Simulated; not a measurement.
# Sc: energies, forces and stress near the listed structure, part 2 of 2

A set of self-consistent runs on Sc under further strains and shifts, swapped elements, other functionals, to map its energy surface near the listed cell.

DFT PBEsol, scalar-relativistic, plane waves, PAW. Earlier steps stand in the parts before.

## Step 6: One element swapped, cell strained: Sc → Y, first probe

The change: Y takes all sites of Sc, and lengths are scaled by 1.071 as a first guess of the size; strain xx, yy, zz, yz, xz, xy = -2.2, -2.2, +6.8, +0.0, +0.0, +0.0 %; atoms moved by 0.10 Å root mean square, at most 0.14 Å.

input.yaml reads:

```yaml
crystal:
  lattice:
    - [5.6776170515, 0.0, 0.0]
    - [0.0, 5.6776170515, 0.0]
    - [0.0, 0.0, 3.9277005724]
  atoms:
    - { symbol: "Y", position: [0.5, 0.5, 0.0] }
    - { symbol: "Y", position: [0.0, 0.0, 0.0] }
    - { symbol: "Y", position: [0.5, 0.0, 0.5738322316] }
    - { symbol: "Y", position: [0.0, 0.5, 0.4261677684] }
basis:
  ecutwfc: 420
kpoints:
  mp_grid: { grid: [4, 4, 4] }
hamiltonian:
  xc: pbesol
scf:
  occupations: { method: gaussian, width: 0.1 }
output:
  forces: true
  stress: true
  eigenvalues: true
```

Launch:

```
$ dft run input.yaml --threads 1 --pin off --max-ram 1331MiB --backend cpu --events-out ev --progress --plain --runs-dir out
```

Standard output (excerpt; [...] marks lines left out):

```text
Warning: RAYON_NUM_THREADS=1 ignored (pool sized by the plan → 1); use --threads N
[...]
Pseudopotentials: kind: paw
Pseudopotential: Y, paw, valence charge 11, recommended cutoff 420 eV (normal), Y.paw
Functional definition: PBEsol
[...]
Crystal: 4 atoms, lattice volume = 126.611 Å³
Basis set: ecut = 420 eV, 2481 PW (Γ), exchange–correlation on 80×80×54 points (8 copies of the dense FFT grid, shifted against one another)
Bands: 27, of which v1, the nominal top of the filled ones, is band 22 counted from 1 (21 counted from 0)
Symmetry: 16 space group operations
Space group: P4/nmm (ITA 129), of the structure as read, at distance tolerance 5.0e-5 Å
k-points: 18 of 64
[...]
SCF iter   1: F=—  HF=-15179.650477 eV  |F-HF|=—  |Δ(HF+E_count)|=         —  Δρ=2.85e-3  dr2=8.87e-3  ethr=1.77e-3  ⟨swp⟩=5.1  Hψ=1980  notcnv=0
[...]
SCF iter   6: F=-15179.648405 eV  HF=-15179.648405 eV  |F-HF|=3.24e-10  |Δ(HF+E_count)|=  5.88e-10  Δρ=1.57e-6  dr2=2.45e-9  ethr=1.84e-10  ⟨swp⟩=2.7  Hψ=1696  notcnv=0
[...]
SCF converged after 6 iterations
Free energy (F): -15179.648405 eV
[...]
E sigma→0 (E₀):  -15179.629396 eV
Entropy (-TS):   -0.038018 eV (-9.504 meV/atom)
Fermi energy:    9.751346 eV
[...]
--- Forces (eV/Å), atoms counted from 1 ---
  atom   1  Y      0.00000000     0.00000000     0.00000000
  atom   2  Y      0.00000000     0.00000000    -0.00000000
  atom   3  Y      0.00000000     0.00000000    -0.52448873
  atom   4  Y      0.00000000     0.00000000     0.52448873
[...]
--- Stress (GPa, compression-positive) ---
       -0.115326       0.000000       0.000000
        0.000000      -0.115326       0.000000
        0.000000       0.000000      -2.519048
  P = ⅓ Tr σ = -0.9166 GPa (-9.166 kbar)
--- Band table (eV; the first three rows and the last of 18) ---
  k-point 0: bands = ["-32.9294", "-32.8431", "-32.8393", "-32.7716", "-13.2994", "-13.2994", "-13.1117", "-13.1117", "-12.9955", "-12.7945", "-12.7837", "-12.6102", "-12.6102", "-12.6060", "-12.5935", "-12.5935", "4.9463", "7.7466", "7.7650", "8.1232", "8.3910", "10.2196", "10.2196", [...]
[...]
```

Run time: 6.7 s. Hardware: 1 thread of an x86-64 CPU, shared host; peak memory 0.38 GiB.

## Step 7: One element swapped, cell strained: Sc → Y

Edit input.yaml of step 6 so:

```diff
@@ -13,3 +13,3 @@
 kpoints:
-  mp_grid: { grid: [4, 4, 4] }
+  mp_grid: { grid: [8, 8, 10] }
 hamiltonian:
```

Launch:

```
$ dft run input.yaml --threads 1 --pin off --max-ram 1331MiB --backend cpu --events-out ev --progress --plain --runs-dir out
```

Standard output (excerpt; [...] marks lines left out):

```text
Warning: RAYON_NUM_THREADS=1 ignored (pool sized by the plan → 1); use --threads N
[...]
[... 3 set-up lines as earlier in the session ...]
[...]
Crystal: 4 atoms, lattice volume = 126.611 Å³
Basis set: ecut = 420 eV, 2481 PW (Γ), exchange–correlation on 80×80×54 points (8 copies of the dense FFT grid, shifted against one another)
Bands: 27, of which v1, the nominal top of the filled ones, is band 22 counted from 1 (21 counted from 0)
[... 2 set-up lines as earlier in the session ...]
k-points: 90 of 640
[...]
SCF iter   1: F=—  HF=-15179.660347 eV  |F-HF|=—  |Δ(HF+E_count)|=         —  Δρ=2.64e-3  dr2=5.63e-3  ethr=1.77e-3  ⟨swp⟩=4.9  Hψ=9562  notcnv=0
[...]
SCF iter   6: F=-15179.658568 eV  HF=-15179.658568 eV  |F-HF|=3.95e-10  |Δ(HF+E_count)|=   2.15e-8  Δρ=1.92e-6  dr2=3.43e-9  ethr=2.27e-10  ⟨swp⟩=5.4  Hψ=8537  notcnv=0
[...]
SCF converged after 6 iterations
Free energy (F): -15179.658568 eV
[...]
E sigma→0 (E₀):  -15179.639894 eV
Entropy (-TS):   -0.037348 eV (-9.337 meV/atom)
Fermi energy:    9.724271 eV
[...]
--- Forces (eV/Å), atoms counted from 1 ---
  atom   1  Y      0.00000000     0.00000000     0.00000000
  atom   2  Y      0.00000000     0.00000000    -0.00000000
  atom   3  Y      0.00000000     0.00000000    -0.51281391
  atom   4  Y      0.00000000     0.00000000     0.51281391
[...]
--- Stress (GPa, compression-positive) ---
       -0.075299       0.000000       0.000000
        0.000000      -0.075299       0.000000
        0.000000       0.000000      -2.875818
  P = ⅓ Tr σ = -1.0088 GPa (-10.088 kbar)
--- Band table (eV; the first three rows and the last of 90) ---
  k-point 0: bands = ["-32.9275", "-32.8463", "-32.8319", "-32.7692", "-13.2928", "-13.2928", "-13.1052", "-13.1052", "-13.0024", "-12.7966", "-12.7962", "-12.6136", "-12.6032", "-12.6032", "-12.5866", "-12.5866", "4.9463", "7.7411", "7.7615", "8.1316", "8.3838", "10.2199", "10.2199", [...]
[...]
```

Wall time 27 s (1 thread of an x86-64 CPU, shared host); peak memory 0.52 GiB.

## Step 8: A change within a subgroup

Against the listed cell: strain xx, yy, zz, yz, xz, xy = -0.7, -0.7, +2.3, +0.0, +0.0, +0.0 %; atoms moved by 0.25 Å root mean square, at most 0.40 Å.

input.yaml reads:

```yaml
crystal:
  lattice:
    - [5.38200593, 0.0, 0.0]
    - [0.0, 5.38200593, 0.0]
    - [0.0, 0.0, 3.512498135]
  atoms:
    - { symbol: Sc, position: [0.5, 0.5, -0.061867159] }
    - { symbol: Sc, position: [0.0, 0.0, -0.061867159] }
    - { symbol: Sc, position: [0.5, 0.0, 0.5403319443] }
    - { symbol: Sc, position: [0.0, 0.5, 0.5834023736] }
basis:
  ecutwfc: 420
kpoints:
  mp_grid: { grid: [8, 8, 10] }
hamiltonian:
  xc: pbesol
scf:
  occupations: { method: gaussian, width: 0.1 }
output:
  forces: true
  stress: true
  eigenvalues: true
  populations: true
```

Launch:

```
$ dft run input.yaml --threads 1 --pin off --max-ram 1331MiB --backend cpu --events-out ev --progress --plain --runs-dir out
```

Standard output (excerpt; [...] marks lines left out):

```text
Warning: RAYON_NUM_THREADS=1 ignored (pool sized by the plan → 1); use --threads N
[...]
[... 3 set-up lines as earlier in the session ...]
[...]
Crystal: 4 atoms, lattice volume = 101.743 Å³
Basis set: ecut = 420 eV, 1955 PW (Γ), exchange–correlation on 72×72×48 points (8 copies of the dense FFT grid, shifted against one another)
Bands: 27, of which v1, the nominal top of the filled ones, is band 22 counted from 1 (21 counted from 0)
Symmetry: 8 space group operations
Space group: P4mm (ITA 99), of the structure as read, at distance tolerance 4.7e-5 Å
k-points: 90 of 640 (time reversal used)
[...]
SCF iter   1: F=—  HF=-8444.326081 eV  |F-HF|=—  |Δ(HF+E_count)|=         —  Δρ=4.80e-3  dr2=2.93e-2  ethr=1.77e-3  ⟨swp⟩=4.8  Hψ=9920  notcnv=0
[...]
SCF iter   6: F=-8444.319085 eV  HF=-8444.319085 eV  |F-HF|=4.72e-9  |Δ(HF+E_count)|=   2.91e-7  Δρ=6.44e-6  dr2=3.10e-8  ethr=2.27e-10  ⟨swp⟩=3.5  Hψ=9043  notcnv=0
[...]
SCF converged after 6 iterations
Free energy (F): -8444.319085 eV
[...]
E sigma→0 (E₀):  -8444.290621 eV
Entropy (-TS):   -0.056928 eV (-14.232 meV/atom)
Fermi energy:    8.867218 eV
[...]
--- Forces (eV/Å), atoms counted from 1 ---
  atom   1  Sc     0.00000000     0.00000000     1.40893169
  atom   2  Sc     0.00000000     0.00000000     1.40893169
  atom   3  Sc    -0.00000000     0.00000000    -1.34380956
  atom   4  Sc    -0.00000000     0.00000000    -1.47405466
[...]
--- Stress (GPa, compression-positive) ---
       -1.695326       0.000000      -0.000000
        0.000000      -1.695326       0.000000
       -0.000000       0.000000      -3.420730
  P = ⅓ Tr σ = -2.2705 GPa (-22.705 kbar)
--- Band table (eV; the first three rows and the last of 90) ---
[... band rows left out ...]
[...]
--- Löwdin populations: 4 sites ---
  site symbol       q [e]
     0     Sc     10.8623
     1     Sc     10.8623
     2     Sc     10.8473
     3     Sc     10.8764
  spilling = 0.012539 (of n_electrons = 44.000000)
```

It took 38 s on 1 thread of an x86-64 CPU, shared host; peak memory 0.46 GiB.

Site by site:

| atom | Löwdin electrons |
| --- | --- |
| Sc1 | 10.86 |
| Sc2 | 10.86 |
| Sc3 | 10.85 |
| Sc4 | 10.88 |

The Löwdin counts miss 0.55 of the 44 electrons, which the atomic orbitals do not span, so they are no charges.

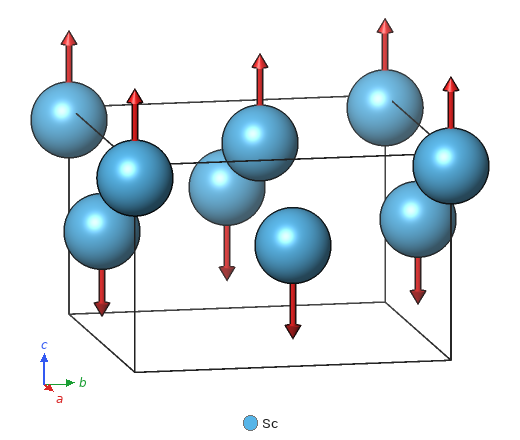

The distorted cell with the forces as red arrows; the longest stands for 1.47 eV/Å.

## Step 9: A change within a subgroup

What differs from the listed cell: strain xx, yy, zz, yz, xz, xy = +1.7, +1.7, -4.3, +0.0, +0.0, +0.0 %; atoms moved by 0.10 Å root mean square, at most 0.15 Å.

input.yaml reads:

```yaml
crystal:
  lattice:
    - [5.51372273, 0.0, 0.0]
    - [0.0, 5.51372273, 0.0]
    - [0.0, 0.0, 3.2867707487]
  atoms:
    - { symbol: Sc, position: [0.5, 0.5, -0.0268867505] }
    - { symbol: Sc, position: [0.0, 0.0, -0.0268867505] }
    - { symbol: Sc, position: [0.5, 0.0, 0.5437701107] }
    - { symbol: Sc, position: [0.0, 0.5, 0.5100033902] }
basis:
  ecutwfc: 420
kpoints:
  mp_grid: { grid: [8, 8, 12] }
hamiltonian:
  xc: pbesol
scf:
  occupations: { method: gaussian, width: 0.1 }
output:
  forces: true
  stress: true
  eigenvalues: true
```

Launch:

```
$ dft run input.yaml --threads 1 --pin off --max-ram 1331MiB --backend cpu --events-out ev --progress --plain --runs-dir out
```

Standard output (excerpt; [...] marks lines left out):

```text
Warning: RAYON_NUM_THREADS=1 ignored (pool sized by the plan → 1); use --threads N
[...]
[... 3 set-up lines as earlier in the session ...]
[...]
Crystal: 4 atoms, lattice volume = 99.922 Å³
Basis set: ecut = 420 eV, 1951 PW (Γ), exchange–correlation on 80×80×48 points (8 copies of the dense FFT grid, shifted against one another)
Bands: 27, of which v1, the nominal top of the filled ones, is band 22 counted from 1 (21 counted from 0)
[... 1 set-up line as earlier in the session ...]
Space group: P4mm (ITA 99), of the structure as read, at distance tolerance 4.6e-5 Å
k-points: 105 of 768 (time reversal used)
[...]
SCF iter   1: F=—  HF=-8444.851029 eV  |F-HF|=—  |Δ(HF+E_count)|=         —  Δρ=4.25e-3  dr2=1.76e-2  ethr=1.77e-3  ⟨swp⟩=4.8  Hψ=11319  notcnv=0
[...]
SCF iter   6: F=-8444.843802 eV  HF=-8444.843802 eV  |F-HF|=1.02e-8  |Δ(HF+E_count)|=   6.70e-8  Δρ=4.69e-6  dr2=2.27e-8  ethr=2.27e-10  ⟨swp⟩=5.5  Hψ=10162  notcnv=0
[...]
SCF converged after 6 iterations
Free energy (F): -8444.843802 eV
[...]
E sigma→0 (E₀):  -8444.820182 eV
Entropy (-TS):   -0.047241 eV (-11.810 meV/atom)
Fermi energy:    9.082724 eV
[...]
--- Forces (eV/Å), atoms counted from 1 ---
  atom   1  Sc     0.00000000     0.00000000     0.67103660
  atom   2  Sc     0.00000000     0.00000000     0.67103660
  atom   3  Sc    -0.00000000     0.00000000    -0.70970321
  atom   4  Sc    -0.00000000     0.00000000    -0.63237075
[...]
--- Stress (GPa, compression-positive) ---
       -2.943641       0.000000      -0.000000
        0.000000      -2.943641       0.000000
       -0.000000       0.000000      -0.627946
  P = ⅓ Tr σ = -2.1717 GPa (-21.717 kbar)
--- Band table (eV; the first three rows and the last of 105) ---
[... band rows left out ...]
[...]
```

It took 33 s on 1 thread of an x86-64 CPU, shared host; peak memory 0.5 GiB.

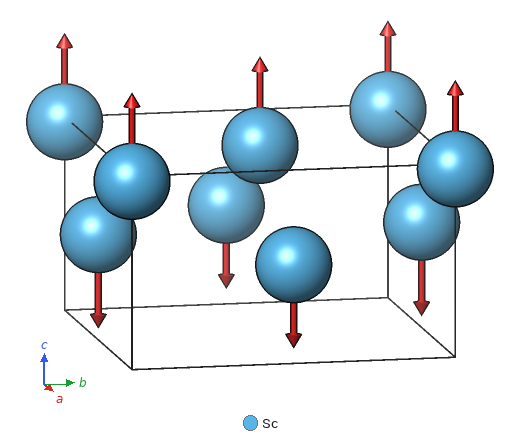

The distorted cell with the forces as red arrows; the longest stands for 0.71 eV/Å.

## Step 10: Summary of results

What follows sums up all 2 parts.

| step | case | energy (meV/atom) | pressure (GPa) | largest force (eV/Å) | gap on the mesh (eV) |
| --- | --- | --- | --- | --- | --- |
| 2 | another functional, on a distorted cell: r2SCAN | n/a | -6.2 | 1.46 | 0.00 |
| 3 | a change within the space group | +0.0 | -0.9 | 0.38 | 0.00 |
| 5 | substitution of an element, cell strained: Sc → Tl | n/a | 38.0 | 0.42 | 0.00 |
| 7 | one element swapped, cell strained: Sc → Y | n/a | -1.0 | 0.51 | 0.00 |
| 8 | a change within a subgroup | +166.2* | -2.3 | 1.47 | 0.00 |
| 9 | a change within a subgroup | +33.8 | -2.2 | 0.71 | 0.00 |

Energies are counted from step 3, with the smearing taken to zero; a star marks another k mesh, which can shift energies by itself, so starred rows don't rank against the others. Other atoms or functionals have another zero of energy (n/a). A gap of 0.00 means none on the mesh at this level.

**Reading.** Among the distorted cells of the listed formula and level the largest force, 1.47 eV/Å, acts on Sc4 in step 8. The distorted cells of the listed formula and level show no gap on the mesh. Spin-orbit coupling is left out for Tl.
